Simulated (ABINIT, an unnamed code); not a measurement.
# CaS (Oldhamite): one start, several treatments of the self-energy

Aim: compare treatments of exchange, screening and correlation for the gap of CaS (Oldhamite).

Calculated with ABINIT 10.8.3; PBE and many-body steps on it, plane waves.

The database entry behind the starting cell differs from later determinations by our own check (0.1 to 0.3 % short, probably kX units), so it need not match the best structure at ambient conditions.

## 1. The structure

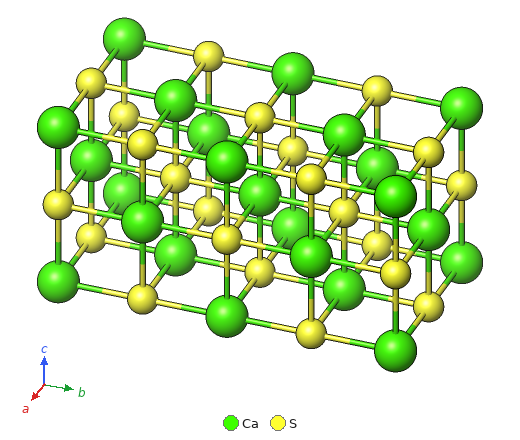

The starting structure, seen from a free direction (calcium green, sulfur yellow). 1×2×1 cells are drawn. This picture shows the conventional cell, with its axes. Some periodic images of atoms are drawn too.

The cell and positions come from the Crystallography Open Database and are kept as given unless a step says otherwise.

## 2. Empty states on the mesh, 6×6×6 mesh, 850 bands

This step: ABINIT 10.8.3; DFT, PBE, plane waves, norm-conserving pseudopotentials.

The sums over transitions need many empty states on a uniform mesh; this step solves for them.

Contents of run.abi:

```
acell 3*1.0 Angstrom
rprim 
  -0.000000000000 2.843000000000 2.843000000000
  2.843000000000 0.000000000000 2.843000000000
  2.843000000000 2.843000000000 0.000000000000
ntypat 2
znucl 20 16
natom 2
typat 1 2
xred 
  0.000000000000 0.000000000000 0.000000000000
  0.500000000000 0.500000000000 0.500000000000
pp_dirpath "pseudos"
pseudos "Ca.upf, S.upf"
ecut 28
ngkpt 6 6 6
nshiftk 1
shiftk 0 0 0
kptopt 1
chksymbreak 0
irdden 1
istwfk *1
nband 850
prtvol 0
optdriver 6
gwr_task "HDIAGO"
paral_kgb 0
occopt 1
indata_prefix "in"
outdata_prefix "out"
tmpdata_prefix "tmp"
```

Command:

```sh
$ OMP_NUM_THREADS=1 mpirun -n 4 abinit run.abi > log
```

Output:

```text
.Version 10.8.3 of ABINIT. v10.8.2 released Aug 2026.

 Symmetries : space group Fm -3 m (#225); Bravais cF (face-center cubic)
[... echo of the input left out ...]
== DATASET  1 ==================================================================
-   mpi_nproc: 4, omp_nthreads: 1 (-1 if OMP is not activated)

--- !DatasetInfo
iteration_state: {dtset: 1, }
dimensions: {natom: 2, nkpt: 16, mband: 850, nsppol: 1, nspinor: 1, nspden: 1, mpw: 2210, }
cutoff_energies: {ecut:  28.0, pawecutdg:  -1.0, }
[...]
Indirect band gap semiconductor
 Fundamental gap:     2.353 (eV)
   VBM:     4.216 (eV) at k: [ 0.0000E+00,  0.0000E+00,  0.0000E+00]
   CBM:     6.569 (eV) at k: [ 5.0000E-01,  5.0000E-01,  0.0000E+00]
 Direct gap:         3.162 (eV) at k: [ 5.0000E-01,  5.0000E-01,  0.0000E+00]

== END DATASET(S) ==============================================================
================================================================================

 -outvars: echo values of variables after computation  --------
           etotal      0.0000000000E+00
            nband         850
             nkpt          16
          spgroup         225
 [... the other variables as echoed above ...]

 Calculation completed.
```

It took 31 s on 4 MPI ranks of Intel Xeon Platinum 8488C (Sapphire Rapids), shared host; peak memory 1.5 GiB; 2.1 min of CPU time.

Numbers from this step:

```yaml
gap: 2.353 eV
k_of_the_valence_top: 0, 0, 0
k_of_the_conduction_bottom: 0.5, 0.5, 0
least_direct_gap: 3.162 eV
k_points_computed: 16
lowest_point_of_the_top_converged_band_above_the_valence_top: 381.4318 eV
```

On this mesh the gap is 2.353 eV.

The density comes from a self-consistent run that is not shown.

## 3. Screening, 6×6×6 mesh, 348 bands, screening to 283 eV

The RPA dielectric matrix is built and inverted for each q.

This step: RPA screening on PBE, plane waves, norm-conserving pseudopotentials.

Edit run.abi of step 2 so:

```diff
@@ -20,10 +20,11 @@
 chksymbreak 0
-irdden 1
 istwfk *1
-nband 850
-prtvol 0
-optdriver 6
-gwr_task "HDIAGO"
-paral_kgb 0
 occopt 1
+irdwfk 1
+optdriver 3
+nband 348
+ecuteps 10.4
+inclvkb 2
+awtr 1
+symchi 1
 indata_prefix "in"
```

Output:

```text
.Version 10.8.3 of ABINIT. v10.8.2 released Aug 2026.

 Symmetries : space group Fm -3 m (#225); Bravais cF (face-center cubic)
[... echo of the input left out ...]
== DATASET  1 ==================================================================
-   mpi_nproc: 4, omp_nthreads: 1 (-1 if OMP is not activated)

--- !DatasetInfo
iteration_state: {dtset: 1, }
dimensions: {natom: 2, nkpt: 16, mband: 348, nsppol: 1, nspinor: 1, nspden: 1, mpw: 2210, }
cutoff_energies: {ecut:  28.0, pawecutdg:  -1.0, }
electrons: {nelect:   1.60000000E+01, charge:   0.00000000E+00, occopt:   1.00000000E+00, tsmear:   1.00000000E-02, }

 SCREENING: Calculation of the susceptibility and dielectric matrices

 Based on a program developped by R.W. Godby, V. Olevano, G. Onida, and L. Reining.
 Incorporated in ABINIT by V. Olevano, G.-M. Rignanese, and M. Torrent.
.Using double precision arithmetic ; gwpc =  8

[... cell and pseudopotentials left out ...]
--------------------------------------------------------------------------------

 ==== K-mesh for the wavefunctions ====
 Number of points in the irreducible wedge :    16
[... list of points left out ...]
 Together with 48 symmetry operations and time-reversal symmetry
 yields   216 points in the full Brillouin Zone.

 ==== Q-mesh for the screening function ====
 Number of points in the irreducible wedge :    16
[... list of points left out ...]
 Together with 48 symmetry operations and time-reversal symmetry
 yields   216 points in the full Brillouin Zone.

 setmesh: FFT mesh size selected  =    30x   30x   30
          total number of points  =        27000

 vcoul_init : cutoff-mode = AUXILIARY_FUNCTION
 q-points for optical limit:   1
     1)      0.000010    0.000020    0.000030

- screening: taking advantage of time-reversal symmetry
- Maximum band index for partially occupied states nbvw = 8
- Remaining bands to be divided among processors   nbcw = 340
- Number of bands treated by each node ~85

 Number of electrons calculated from density =   16.0000; Expected =   16.0000
 average of density, n =  0.051590
 r_s =    1.6664
 omega_plasma =   21.9097 [eV]

 calculating chi0 at frequencies [eV] :
  1    0.000000E+00    0.000000E+00
  2    0.000000E+00    2.190973E+01

--------------------------------------------------------------------------------
  q-point number  1        q = ( 0.000000, 0.000000, 0.000000) [r.l.u.]
--------------------------------------------------------------------------------
[... chi0 elements left out ...]
 For q-point:  0.000010 0.000020 0.000030
  dielectric constant =   4.7044
  dielectric constant without local fields =   5.5363

  Average fulfillment of the sum rule on Im[epsilon] for q-point    1 :     87.53  [%]
[... wings left out ...]
  q-point number  2        q = ( 0.166667, 0.000000, 0.000000) [r.l.u.]
--------------------------------------------------------------------------------
[... chi0 elements left out ...]
  Average fulfillment of the sum rule on Im[epsilon] for q-point    2 :     88.30  [%]

 [... 14 further q-points ...]
```

The job ended after 11 min (4 MPI ranks; peak memory 3.5 GiB; 43 min of CPU time).

Numbers from this step:

| Quantity | Value |
| --- | --- |
| ε∞ with local fields, on this mesh, along the program's q direction | 4.704 |
| the same without local fields | 5.536 |
| plasma frequency | 21.91 eV |
| plane waves in the screening matrix | 531 |

Local fields lower ε∞ by 15 %.

## 4. G0W0, Godby-Needs plasmon pole

The self-energy is evaluated for the states that the input lists, and the levels follow from it, in one-shot runs by the linearised quasiparticle equation.

This step: G0W0 on PBE, plane waves, norm-conserving pseudopotentials.

Edit run.abi of step 3 so:

```diff
@@ -23,8 +23,17 @@
 irdwfk 1
-optdriver 3
+optdriver 4
 nband 348
+gwcalctyp 0
+ecutsigx 28
+symsigma 1
+nkptgw 2
+kptgw 
+  0.0000000000 0.0000000000 0.0000000000
+  0.5000000000 0.5000000000 0.0000000000
+bdgw 
+  6 11
+  7 10
 ecuteps 10.4
-inclvkb 2
-awtr 1
-symchi 1
+irdscr 1
+ppmodel 1
 indata_prefix "in"
```

Output:

```text
.Version 10.8.3 of ABINIT. v10.8.2 released Aug 2026.

 Symmetries : space group Fm -3 m (#225); Bravais cF (face-center cubic)
[... echo of the input left out ...]
== DATASET  1 ==================================================================
-   mpi_nproc: 4, omp_nthreads: 1 (-1 if OMP is not activated)

--- !DatasetInfo
iteration_state: {dtset: 1, }
dimensions: {natom: 2, nkpt: 16, mband: 348, nsppol: 1, nspinor: 1, nspden: 1, mpw: 2210, }
cutoff_energies: {ecut:  28.0, pawecutdg:  -1.0, }
electrons: {nelect:   1.60000000E+01, charge:   0.00000000E+00, occopt:   1.00000000E+00, tsmear:   1.00000000E-02, }

 SIGMA: Calculation of the GW corrections

 Based on a program developped by R.W. Godby, V. Olevano, G. Onida, and L. Reining.
 Incorporated in ABINIT by V. Olevano, G.-M. Rignanese, and M. Torrent.
.Using double precision arithmetic ; gwpc =  8

[... cell and pseudopotentials left out ...]
--------------------------------------------------------------------------------

 ==== K-mesh for the wavefunctions ====
 Number of points in the irreducible wedge :    16
[... list of points left out ...]
 Together with 48 symmetry operations and time-reversal symmetry
 yields   216 points in the full Brillouin Zone.

 ==== Q-mesh for screening function ====
 Number of points in the irreducible wedge :    16
[... list of points left out ...]
 Together with 48 symmetry operations and time-reversal symmetry
 yields   216 points in the full Brillouin Zone.

 vcoul_init : cutoff-mode = AUXILIARY_FUNCTION
 q-points for optical limit:   1
     1)      0.000010    0.000020    0.000030
 setmesh: FFT mesh size selected  =    40x   40x   40
          total number of points  =        64000

 Number of electrons calculated from density =   16.0000; Expected =   16.0000
 average of density, n =  0.051590
 r_s =    1.6664
 omega_plasma =   21.9097 [eV]

 === KS Band Gaps ===
  >>>> For spin  1
   Minimum direct gap =   3.1624 [eV], located at k-point      :   0.5000  0.5000  0.0000
   Fundamental gap    =   2.3533 [eV], Top of valence bands at :   0.0000  0.0000  0.0000
                                       Bottom of conduction at :   0.5000  0.5000  0.0000
 SIGMA fundamental parameters:
 PLASMON POLE MODEL  1
 number of plane-waves for SigmaX                 2133
 number of plane-waves for SigmaC and W            531
 number of plane-waves for wavefunctions          2133
 number of bands                                   348
 number of independent spin polarizations            1
 number of spinorial components                      1
 number of k-points in IBZ                          16
 number of q-points in IBZ                          16
 number of symmetry operations                      48
 number of k-points in BZ                          216
 number of q-points in BZ                          216
 number of frequencies for dSigma/dE                 9
 frequency step for dSigma/dE [eV]                0.25
 number of omega for Sigma on real axis              0
 max omega for Sigma on real axis  [eV]           0.00
 zcut for avoiding poles [eV]                     0.10

 EPSILON^-1 parameters (SCR file):
 dimension of the eps^-1 matrix on file            531
 dimension of the eps^-1 matrix used               531
 number of plane-waves for wavefunctions          2133
 number of bands                                   348
 number of q-points in IBZ                          16
 number of frequencies                               2
 number of real frequencies                          1
 number of imag frequencies                          1

 matrix elements of self-energy operator (all in [eV])

 Perturbative Calculation

--- !SelfEnergy_ee
iteration_state: {dtset: 1, }
kpoint     : [   0.000,    0.000,    0.000, ]
spin       : 1
KS_gap     :    4.163
QP_gap     :    6.572
Delta_QP_KS:    2.409
data: !SigmaeeData |
     Band     E0 <VxcDFT>   SigX SigC(E0)      Z dSigC/dE  Sig(E)    E-E0       E
        6   4.216 -13.121 -16.165   1.407   0.782  -0.279 -14.400  -1.279   2.937
        7   4.216 -13.121 -16.165   1.407   0.782  -0.279 -14.400  -1.279   2.937
        8   4.216 -13.121 -16.165   1.407   0.782  -0.279 -14.400  -1.279   2.937
        9   8.379 -12.202  -6.230  -4.574   0.808  -0.238 -11.073   1.130   9.508
       10   8.379 -12.202  -6.230  -4.574   0.808  -0.238 -11.073   1.130   9.508
       11   8.379 -12.202  -6.230  -4.574   0.808  -0.238 -11.073   1.130   9.508

--- !SelfEnergy_ee
iteration_state: {dtset: 1, }
kpoint     : [   0.500,    0.500,    0.000, ]
spin       : 1
KS_gap     :    3.162
QP_gap     :    5.196
Delta_QP_KS:    2.034
data: !SigmaeeData |
     Band     E0 <VxcDFT>   SigX SigC(E0)      Z dSigC/dE  Sig(E)    E-E0       E
        7   3.407 -12.647 -16.072   1.683   0.779  -0.283 -14.004  -1.358   2.049
        8   3.407 -12.647 -16.072   1.683   0.779  -0.283 -14.004  -1.358   2.049
        9   6.569 -10.205  -5.492  -3.887   0.818  -0.222  -9.529   0.676   7.245
       10   9.816 -15.060  -8.148  -4.913   0.800  -0.250 -13.461   1.598  11.414

== END DATASET(S) ==============================================================
================================================================================

 -outvars: echo values of variables after computation  --------
           etotal      0.0000000000E+00
            nband         348
             nkpt          16
          spgroup         225
 [... the other variables as echoed above ...]

 Calculation completed.
```

It took 3.3 min on 4 MPI ranks; peak memory 4.1 GiB; 13 min of CPU time.

This step gave:

- G0W0 gap on the points computed: 4.308 eV
- starting gap on the mesh: 2.353 eV
- k of the valence top: 0, 0, 0
- k of the conduction bottom: 0.5, 0.5, 0
- Z at the valence top: 0.782
- Z at the conduction bottom: 0.818
- least direct G0W0 gap on the computed points: 5.196 eV

The gap on the mesh goes from 2.35 eV to 4.31 eV, a correction of +1.95 eV.

## 5. G0W0, von der Linden-Horsch plasmon pole

Edit run.abi of step 4 so:

```diff
@@ -37,3 +37,3 @@
 irdscr 1
-ppmodel 1
+ppmodel 3
 indata_prefix "in"
```

Output:

```text
.Version 10.8.3 of ABINIT. v10.8.2 released Aug 2026.

 Symmetries : space group Fm -3 m (#225); Bravais cF (face-center cubic)
[... echo of the input left out ...]
== DATASET  1 ==================================================================
-   mpi_nproc: 4, omp_nthreads: 1 (-1 if OMP is not activated)

--- !DatasetInfo
iteration_state: {dtset: 1, }
dimensions: {natom: 2, nkpt: 16, mband: 348, nsppol: 1, nspinor: 1, nspden: 1, mpw: 2210, }
cutoff_energies: {ecut:  28.0, pawecutdg:  -1.0, }
electrons: {nelect:   1.60000000E+01, charge:   0.00000000E+00, occopt:   1.00000000E+00, tsmear:   1.00000000E-02, }

 SIGMA: Calculation of the GW corrections

 Based on a program developped by R.W. Godby, V. Olevano, G. Onida, and L. Reining.
 Incorporated in ABINIT by V. Olevano, G.-M. Rignanese, and M. Torrent.
.Using double precision arithmetic ; gwpc =  8

[... cell and pseudopotentials left out ...]
--------------------------------------------------------------------------------

 ==== K-mesh for the wavefunctions ====
 Number of points in the irreducible wedge :    16
[... list of points left out ...]
 Together with 48 symmetry operations and time-reversal symmetry
 yields   216 points in the full Brillouin Zone.

 ==== Q-mesh for screening function ====
 Number of points in the irreducible wedge :    16
[... list of points left out ...]
 Together with 48 symmetry operations and time-reversal symmetry
 yields   216 points in the full Brillouin Zone.

 vcoul_init : cutoff-mode = AUXILIARY_FUNCTION
 q-points for optical limit:   1
     1)      0.000010    0.000020    0.000030
 setmesh: FFT mesh size selected  =    40x   40x   40
          total number of points  =        64000

 Number of electrons calculated from density =   16.0000; Expected =   16.0000
[...]
number of omega for Sigma on real axis              0
 max omega for Sigma on real axis  [eV]           0.00
 zcut for avoiding poles [eV]                     0.10

 EPSILON^-1 parameters (SCR file):
 dimension of the eps^-1 matrix on file            531
 dimension of the eps^-1 matrix used               531
 number of plane-waves for wavefunctions          2133
 number of bands                                   348
 number of q-points in IBZ                          16
 number of frequencies                               2
 number of real frequencies                          1
 number of imag frequencies                          1

 matrix elements of self-energy operator (all in [eV])

 Perturbative Calculation

--- !SelfEnergy_ee
iteration_state: {dtset: 1, }
kpoint     : [   0.000,    0.000,    0.000, ]
spin       : 1
KS_gap     :    4.163
QP_gap     :    6.846
Delta_QP_KS:    2.684
data: !SigmaeeData |
     Band     E0 <VxcDFT>   SigX SigC(E0)      Z dSigC/dE  Sig(E)    E-E0       E
        6   4.216 -13.121 -16.165   0.796   0.837  -0.195 -15.002  -1.880   2.336
        7   4.216 -13.121 -16.165   0.796   0.837  -0.195 -15.002  -1.880   2.336
        8   4.216 -13.121 -16.165   0.796   0.837  -0.195 -15.002  -1.880   2.336
[...]
--- !SelfEnergy_ee
iteration_state: {dtset: 1, }
kpoint     : [   0.500,    0.500,    0.000, ]
spin       : 1
KS_gap     :    3.162
QP_gap     :    5.410
Delta_QP_KS:    2.248
data: !SigmaeeData |
     Band     E0 <VxcDFT>   SigX SigC(E0)      Z dSigC/dE  Sig(E)    E-E0       E
[...]
9   6.569 -10.205  -5.492  -4.416   0.870  -0.149  -9.946   0.259   6.828
       10   9.816 -15.060  -8.148  -5.340   0.855  -0.170 -13.716   1.344  11.160

== END DATASET(S) ==============================================================
================================================================================

 -outvars: echo values of variables after computation  --------
           etotal      0.0000000000E+00
            nband         348
             nkpt          16
          spgroup         225
 [... the other variables as echoed above ...]

 Calculation completed.
```

The job ended after 80 s (4 MPI ranks; peak memory 3.6 GiB).

This step gave:

```
G0W0 gap on the points computed              : 4.492 eV
starting gap on the mesh                     : 2.353 eV
k of the valence top                         : 0, 0, 0
k of the conduction bottom                   : 0.5, 0.5, 0
Z at the valence top                         : 0.837
Z at the conduction bottom                   : 0.87
least direct G0W0 gap on the computed points : 5.41 eV
```

Against G0W0 in ABINIT (6×6×6 mesh, 348 bands, screening to 283 eV, Godby-Needs plasmon pole), the gap moves by +0.184 eV.

[end of part 1 of 2]

[Paths, hosts, dates, memory and timing lines, banners, echoed tables and standing remarks are left out of the program output.]

[Logs are printed without paths, hosts, clocks, repeated set-up lines and the standing remarks that a program may print on its own settings, such as how far it seeks lower states.]

[Runs of the session that timed out or met a known fault of the program may be left out.]

[Hosts, paths, dates, database ids (printed as entryN), source tags and the programs' standing remarks are cut or masked in the printed files.]

[G0W0 gaps are taken among the corrected bands and points alone; a level outside them can change the order at an edge.]

[Where the unnamed code stands beside ABINIT at settings called matched, ABINIT's density can come from a denser mesh and the files from another edition; pairs whose starting gaps differed by over 0.03 eV were left out, so agreement reads better than it is.]
